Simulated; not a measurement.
# C4H8N2: single points with varied inputs, part 2 of 2

Gaussian basis; the settings change from run to run. Earlier steps stand in the parts before.

## (7) CAM-B3LYP/6-31++G**

Set apart from the defaults: atoms shaken by 0.15 Å, density fitting with def2-universal-jkfit, D4 dispersion, the search for lower states set to full.

Input file in.yaml:

```yaml
crystal:
  periodic: [false, false, false]
  atoms:
    - {symbol: C, position_ang: [0.501598, 0.443371, 1.729192]}
    - {symbol: C, position_ang: [0.120832, -0.334241, 0.660687]}
    - {symbol: N, position_ang: [0.496233, -1.223018, 0.548952]}
    - {symbol: C, position_ang: [-0.763622, 0.449750, -0.474380]}
    - {symbol: C, position_ang: [-0.553381, 1.541946, -0.930738]}
    - {symbol: N, position_ang: [-1.073591, -0.396783, -0.922979]}
    - {symbol: H, position_ang: [1.413413, 0.020758, 2.342477]}
    - {symbol: H, position_ang: [0.231130, 1.262400, 1.845321]}
    - {symbol: H, position_ang: [1.525881, -1.929532, 1.119551]}
    - {symbol: H, position_ang: [1.073532, -1.587613, -0.407121]}
    - {symbol: H, position_ang: [0.469245, 2.216347, -0.700462]}
    - {symbol: H, position_ang: [-0.885145, 1.911083, -1.816885]}
    - {symbol: H, position_ang: [-1.238990, -1.350730, -0.566023]}
    - {symbol: H, position_ang: [-1.953655, -0.235474, -1.774343]}
basis:
  gaussian: {orbitals: "6-31++G**", fitting: {mean_field: def2-universal-jkfit}}
hamiltonian: {xc: {name: CAM-B3LYP}, dispersion: d4}
scf: {lower_state_search: full}
output: {forces: true}
```

The run is started by

```
$ dft run in.yaml --threads 4 --pin off --events-out ev --progress --plain --max-ram 10444MiB
```

Log:

```text
Functional definition: CAM-B3LYP
  name "CAM-B3LYP"
  cite "Yanai, Tew & Handy, Chem. Phys. Lett. 393, 51 (2004) doi:10.1016/j.cplett.2004.06.011"
  cite "Iikura, Tsuneda, Yanai & Hirao, J. Chem. Phys. 115, 3540 (2001) doi:10.1063/1.1383587"
  cite "Becke, Phys. Rev. A 38, 3098 (1988) doi:10.1103/PhysRevA.38.3098"
  cite "Lee, Yang & Parr, Phys. Rev. B 37, 785 (1988) doi:10.1103/PhysRevB.37.785"
  cite "Vosko, Wilk & Nusair, Can. J. Phys. 58, 1200 (1980) doi:10.1139/p80-159"
  parameter alpha = 0.19
  parameter beta = 0.46
  parameter omega = 0.33/bohr
  parameter ac = 0.81
  # Exact exchange under (alpha + beta erf(omega r))/r, Becke's under what is left of 1/r.
  exchange = (1 - alpha - beta)*b88_x + beta*b88_x_sr(omega) + alpha*exact_x + beta*exact_x_lr(omega)
  correlation = (1 - ac)*vwn5_c + ac*lyp_c
598 factors; integrals over basis functions are off by at most 3.4e-1 eV
598 factors; integrals over basis functions are off by at most 1.1e-4 eV
mean field evaluation 1: about -7204.0680 eV, gradient 1.0e2 eV
mean field evaluation 2: about -7204.0653 eV, gradient 1.0e2 eV
mean field evaluation 4: about -7227.9284 eV, gradient 3.3e1 eV
mean field evaluation 8: about -7231.0070 eV, gradient 4.6e-1 eV
mean field evaluation 16: about -7231.0082 eV, gradient 6.0e-4 eV
mean field -7231.00824167 eV, -265.7346515279 hartree, gradient 5.7e-5 eV, S^2 0.000000; 0 other end points of the search recorded, 0 dependent functions left out
the calculation of the forces begins
reference -7231.00842003 eV, -265.7346580827 hartree; 23, 23 occupied and 139, 139 virtual orbitals, 598 factors
Total energy: -7231.27479473 eV, -265.7444471723 hartree
Atom 0 at     0.501598     0.443371     1.729192 Å, force     5.757997   -12.710129    -0.334244 eV/Å
Atom 1 at     0.120832    -0.334241     0.660687 Å, force   -18.326051    57.886620    11.888341 eV/Å
Atom 2 at     0.496233    -1.223018     0.548952 Å, force    28.074063   -61.426560   -11.679045 eV/Å
Atom 3 at    -0.763622     0.449750    -0.474380 Å, force    17.310019    27.337469    25.028641 eV/Å
Atom 4 at    -0.553381     1.541946    -0.930738 Å, force     6.661697    14.832696    -0.377029 eV/Å
Atom 5 at    -1.073591    -0.396783    -0.922979 Å, force   -24.456990   -43.090234   -26.847158 eV/Å
Atom 6 at     1.413413     0.020758     2.342477 Å, force    -2.027316     0.878322    -1.083603 eV/Å
Atom 7 at     0.231130     1.262400     1.845321 Å, force    -4.798933    13.695437     2.247045 eV/Å
Atom 8 at     1.525881    -1.929532     1.119551 Å, force    -3.725252     2.891656    -0.113403 eV/Å
Atom 9 at     1.073532    -1.587613    -0.407121 Å, force    -2.831675     1.258365     1.594760 eV/Å
Atom 10 at     0.469245     2.216347    -0.700462 Å, force    -3.118746    -1.935270     0.248825 eV/Å
Atom 11 at    -0.885145     1.911083    -1.816885 Å, force    -1.686270     0.524156    -2.615733 eV/Å
Atom 12 at    -1.238990    -1.350730    -0.566023 Å, force    -0.074296     0.697590    -0.032041 eV/Å
Atom 13 at    -1.953655    -0.235474    -1.774343 Å, force     3.241752    -0.840119     2.074645 eV/Å
Dipole moment:     0.125609    -0.946743    -0.512728 e Å
```

Wall time 2.4 s (4 threads of Arm Neoverse V2, shared host); peak memory 0.35 GiB.

Largest force 68.540 eV/Å, dipole 5.21 D.

## (8) SPW92/def2-SVP

Set apart from the defaults: high accuracy.

Input file in.yaml:

```yaml
crystal:
  periodic: [false, false, false]
  atoms:
    - {symbol: C, position_ang: [0.707089, 0.452482, 1.652063]}
    - {symbol: C, position_ang: [0.389594, -0.240061, 0.556665]}
    - {symbol: N, position_ang: [0.761170, -1.571309, 0.342134]}
    - {symbol: C, position_ang: [-0.491535, 0.312359, -0.500824]}
    - {symbol: C, position_ang: [-0.314975, 1.552090, -0.974565]}
    - {symbol: N, position_ang: [-1.489139, -0.550283, -0.910448]}
    - {symbol: H, position_ang: [1.382059, 0.049429, 2.398964]}
    - {symbol: H, position_ang: [0.266377, 1.421996, 1.831378]}
    - {symbol: H, position_ang: [1.399669, -1.927695, 1.037216]}
    - {symbol: H, position_ang: [1.104726, -1.750902, -0.591446]}
    - {symbol: H, position_ang: [0.497426, 2.160567, -0.607360]}
    - {symbol: H, position_ang: [-0.972949, 1.970200, -1.727426]}
    - {symbol: H, position_ang: [-1.360371, -1.515929, -0.660284]}
    - {symbol: H, position_ang: [-1.892041, -0.391943, -1.817266]}
basis:
  gaussian: {orbitals: def2-SVP}
hamiltonian: {xc: {name: SPW92}}
accuracy: high
```

Same command.

Log:

```text
Functional definition: SPW92
  name "SPW92"
  cite "Dirac, Proc. Camb. Phil. Soc. 26, 376 (1930) doi:10.1017/S0305004100016108"
  cite "Slater, Phys. Rev. 81, 385 (1951) doi:10.1103/PhysRev.81.385"
  cite "Perdew & Wang, Phys. Rev. B 45, 13244 (1992) doi:10.1103/PhysRevB.45.13244"
  exchange = slater_x
  correlation = pw_c
3106 factors; integrals over basis functions are off by at most 7.7e-9 eV
mean field evaluation 1: about -7171.5042 eV, gradient 8.3e1 eV
mean field evaluation 2: about -7155.5210 eV, gradient 1.2e2 eV
mean field evaluation 4: about -7187.7510 eV, gradient 1.1e1 eV
mean field evaluation 8: about -7188.0506 eV, gradient 1.6e-1 eV
mean field evaluation 16: about -7188.0506 eV, gradient 1.0e-4 eV
mean field -7188.05062032 eV, -264.1559880611 hartree, gradient 6.7e-8 eV, S^2 0.000000; 0 other end points of the search recorded, 0 dependent functions left out
reference -7188.05062398 eV, -264.1559881957 hartree; 23, 23 occupied and 101, 101 virtual orbitals, 3106 factors
Total energy: -7188.05062398 eV, -264.1559881957 hartree
```

Run time: 2.3 s. Hardware: 4 threads of Arm Neoverse V2, shared host; peak memory 0.44 GiB.

## (9) HSE06/pcseg-2

in.yaml: that of step 8 with these lines changed.

```diff
@@ -18,4 +18,4 @@
 basis:
-  gaussian: {orbitals: def2-SVP}
-hamiltonian: {xc: {name: SPW92}}
-accuracy: high
+  gaussian: {orbitals: pcseg-2}
+hamiltonian: {xc: {name: HSE06}}
+output: {forces: true}
```

The command is unchanged.

Log:

```text
Functional definition: HSE06
  name "HSE06"
  cite "Heyd, Scuseria & Ernzerhof, J. Chem. Phys. 118, 8207 (2003) doi:10.1063/1.1564060"
  cite "Krukau, Vydrov, Izmaylov & Scuseria, J. Chem. Phys. 125, 224106 (2006) doi:10.1063/1.2404663"
  cite "Heyd & Scuseria, J. Chem. Phys. 120, 7274 (2004) doi:10.1063/1.1668634"
  cite "Ernzerhof & Perdew, J. Chem. Phys. 109, 3313 (1998) doi:10.1063/1.476928"
  cite "Perdew, Burke & Ernzerhof, Phys. Rev. Lett. 77, 3865 (1996) doi:10.1103/PhysRevLett.77.3865"
  parent pbe
  parameter a = 0.25
  parameter omega = 0.11/bohr
  # The whole range is PBE's own exchange, as in plane waves. The composition of these papers is wPBEh.
  exchange = pbe_x - a*pbe_x_sr(omega) + a*exact_x_sr(omega)
  correlation = pbe_c
1360 factors; their error is unknown
115 factors; integrals over basis functions are off by at most 2.9e-7 eV
mean field evaluation 1: about -7236.7127 eV, gradient 8.2e1 eV
mean field evaluation 2: about -7228.0065 eV, gradient 9.9e1 eV
mean field evaluation 4: about -7250.9982 eV, gradient 1.0e1 eV
mean field evaluation 8: about -7251.2464 eV, gradient 8.3e-2 eV
mean field evaluation 16: about -7251.2320 eV, gradient 1.7e-4 eV
mean field -7251.23203297 eV, -266.4778621502 hartree, gradient 1.3e-5 eV, S^2 0.000000; 0 other end points of the search recorded, 0 dependent functions left out
the calculation of the forces begins
reference -7251.23208487 eV, -266.4778640572 hartree; 23, 23 occupied and 269, 269 virtual orbitals, 1360 factors
Total energy: -7251.23208487 eV, -266.4778640572 hartree
Atom 0 at     0.707089     0.452482     1.652063 Å, force     0.010394     0.024163     0.048314 eV/Å
Atom 1 at     0.389594    -0.240061     0.556665 Å, force     0.005333     0.016325     0.003606 eV/Å
Atom 2 at     0.761170    -1.571309     0.342134 Å, force     0.060618    -0.041241    -0.005780 eV/Å
Atom 3 at    -0.491535     0.312359    -0.500824 Å, force    -0.000860     0.014323     0.012821 eV/Å
Atom 4 at    -0.314975     1.552090    -0.974565 Å, force     0.002506     0.049927    -0.020051 eV/Å
Atom 5 at    -1.489139    -0.550283    -0.910448 Å, force    -0.022767    -0.047488    -0.048720 eV/Å
Atom 6 at     1.382059     0.049429     2.398964 Å, force    -0.016130     0.011368    -0.015059 eV/Å
Atom 7 at     0.266377     1.421996     1.831378 Å, force     0.014934    -0.022463    -0.002106 eV/Å
Atom 8 at     1.399669    -1.927695     1.037216 Å, force    -0.021700     0.003322    -0.030416 eV/Å
Atom 9 at     1.104726    -1.750902    -0.591446 Å, force    -0.013111    -0.007973     0.038125 eV/Å
Atom 10 at     0.497426     2.160567    -0.607360 Å, force    -0.018921    -0.011947    -0.012358 eV/Å
Atom 11 at    -0.972949     1.970200    -1.727426 Å, force     0.015453    -0.006492     0.017443 eV/Å
Atom 12 at    -1.360371    -1.515929    -0.660284 Å, force    -0.020834     0.032251    -0.017198 eV/Å
Atom 13 at    -1.892041    -0.391943    -1.817266 Å, force     0.005085    -0.014075     0.031379 eV/Å
Dipole moment:     0.189229    -0.398721    -0.223961 e Å
```

Wall time 4.7 s (4 threads of Arm Neoverse V2, shared host); peak memory 0.92 GiB.

Largest force 0.074 eV/Å, dipole 2.38 D.

## (10) r2SCANh/aug-cc-pVTZ

This run has charge -1, multiplicity 2, D4 dispersion.

in.yaml: that of step 9 with these lines changed.

```diff
@@ -18,4 +18,6 @@
 basis:
-  gaussian: {orbitals: pcseg-2}
-hamiltonian: {xc: {name: HSE06}}
+  gaussian: {orbitals: aug-cc-pVTZ}
+total_charge: -1
+magnetization: {spin_polarized: true, initial_magnetization: 1}
+hamiltonian: {xc: {name: r2SCANh}, dispersion: d4}
 output: {forces: true}
```

The command is unchanged.

Log:

```text
Functional definition: r2SCANh
  name "r2SCANh"
  cite "Bursch, Neugebauer, Ehlert & Grimme, J. Chem. Phys. 156, 134105 (2022) doi:10.1063/5.0086040"
  cite "Furness, Kaplan, Ning, Perdew & Sun, J. Phys. Chem. Lett. 11, 8208 (2020) doi:10.1021/acs.jpclett.0c02405"
  cite "Furness, Kaplan, Ning, Perdew & Sun, J. Phys. Chem. Lett. 11, 9248 (2020) doi:10.1021/acs.jpclett.0c03077"
  parent r2scan
  parameter a = 0.1
  parameter k0 = 0.174
  parameter k1 = 0.065
  parameter a1 = 4.9479
  exchange = (1 - a)*r2scan_x(k0 = k0, k1 = k1, a1 = a1) + a*exact_x
  correlation = r2scan_c
1710 factors; their error is unknown
mean field evaluation 1: about -7240.2941 eV, gradient 5.5e1 eV
mean field evaluation 2: about -7142.5204 eV, gradient 1.1e2 eV
mean field evaluation 4: about -7253.5309 eV, gradient 1.1e1 eV
mean field evaluation 8: about -7255.3517 eV, gradient 1.2e0 eV
mean field evaluation 16: about -7255.3256 eV, gradient 8.9e-3 eV
mean field evaluation 32: about -7255.3256 eV, gradient 1.1e-4 eV
mean field evaluation 64: about -7255.1492 eV, gradient 2.5e-2 eV
a density is far from that of the atoms, so the factors are made again for it
2673 factors; integrals over basis functions are off by at most 9.4e-4 eV
mean field -7255.32556456 eV, -266.6282966614 hartree, gradient 1.5e-5 eV, S^2 0.750137; 0 other end points of the search recorded, 0 dependent functions left out
the calculation of the forces begins
reference -7255.32560289 eV, -266.6282980700 hartree; 24, 23 occupied and 436, 437 virtual orbitals, 2673 factors
Total energy: -7255.41961907 eV, -266.6317531008 hartree
Atom 0 at     0.707089     0.452482     1.652063 Å, force     0.078749     0.229329     0.309413 eV/Å
Atom 1 at     0.389594    -0.240061     0.556665 Å, force     0.025749    -0.348386    -0.186864 eV/Å
Atom 2 at     0.761170    -1.571309     0.342134 Å, force    -0.116498     0.320886     0.148011 eV/Å
Atom 3 at    -0.491535     0.312359    -0.500824 Å, force    -0.111164    -0.205731     0.063883 eV/Å
Atom 4 at    -0.314975     1.552090    -0.974565 Å, force    -0.006626     0.314429    -0.068086 eV/Å
Atom 5 at    -1.489139    -0.550283    -0.910448 Å, force     0.059216     0.155615     0.130280 eV/Å
Atom 6 at     1.382059     0.049429     2.398964 Å, force    -0.067761     0.002629    -0.084833 eV/Å
Atom 7 at     0.266377     1.421996     1.831378 Å, force     0.015638    -0.042207    -0.036518 eV/Å
Atom 8 at     1.399669    -1.927695     1.037216 Å, force     0.075893    -0.055219    -0.027223 eV/Å
Atom 9 at     1.104726    -1.750902    -0.591446 Å, force    -0.003404    -0.134356    -0.118560 eV/Å
Atom 10 at     0.497426     2.160567    -0.607360 Å, force    -0.027232    -0.060060    -0.017756 eV/Å
Atom 11 at    -0.972949     1.970200    -1.727426 Å, force     0.050959    -0.066182     0.043735 eV/Å
Atom 12 at    -1.360371    -1.515929    -0.660284 Å, force     0.014444    -0.043911    -0.084106 eV/Å
Atom 13 at    -1.892041    -0.391943    -1.817266 Å, force     0.012036    -0.066835    -0.071375 eV/Å
Dipole moment:    -0.345951     1.579840     0.751258 e Å
```

Wall time 3.8 min (4 threads of Arm Neoverse V2, shared host); peak memory 4.5 GiB.

Largest force 0.396 eV/Å, ⟨S²⟩ 0.750.

## (11) All runs side by side

| level | charge | multiplicity | geometry | functions | energy (eV) | time |
| --- | --- | --- | --- | --- | --- | --- |
| B3LYP5/aug-pcseg-2 | 0 | 1 | relaxed | 460 | -7256.073 | 13 s |
| HF/def2-SVP | 0 | 1 | relaxed | 124 | -7205.319 | 0.35 s |
| B3LYP/6-31++G** | 0 | 1 | scaled, point charge | 162 | -7254.560 | 5.5 s |
| B2GP-PLYP/def2-TZVPP | 0 | 1 | relaxed | 298 | -7252.654 | 71 s |
| wB97X-V/cc-pVDZ | 1 | 2 | shaken | 124 | -7238.728 | 23 s |
| CAM-B3LYP/6-31++G** | 0 | 1 | shaken | 162 | -7231.275 | 2.4 s |
| SPW92/def2-SVP | 0 | 1 | relaxed | 124 | -7188.051 | 2.3 s |
| HSE06/pcseg-2 | 0 | 1 | relaxed | 292 | -7251.232 | 4.7 s |
| r2SCANh/aug-cc-pVTZ | -1 | 2 | relaxed | 460 | -7255.420 | 3.8 min |

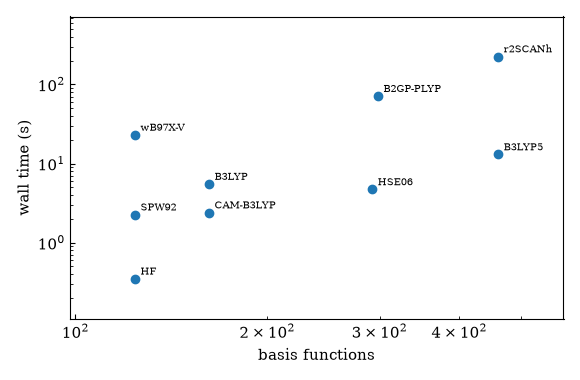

Wall time against the number of basis functions (shared host).

## (12) What came out

The summary covers parts 1 to 2.

| quantity | value |
| --- | --- |
| runs | 9 |
| quickest | HF/def2-SVP, 0.35 s |
| slowest | r2SCANh/aug-cc-pVTZ, 3.8 min |
| spread of total energies, same state and geometry | 68.0 eV |
| dipole, same state and geometry | 2.29 to 2.43 D |

What this shows: Run time spans a factor of 643, from HF/def2-SVP to r2SCANh/aug-cc-pVTZ. The jobs differ in tasks and options as well as level. The totals spread over 68 eV; they can't be compared across methods or bases. At the PBE0-D4/def2-TZVP geometry and in the same state, runs without warnings or point charges leave forces up to 0.72 eV/Å (HF/def2-SVP), against 68.5 eV/Å where the atoms were moved. At that geometry and state the dipole changes by 6 % between the lowest and highest value.
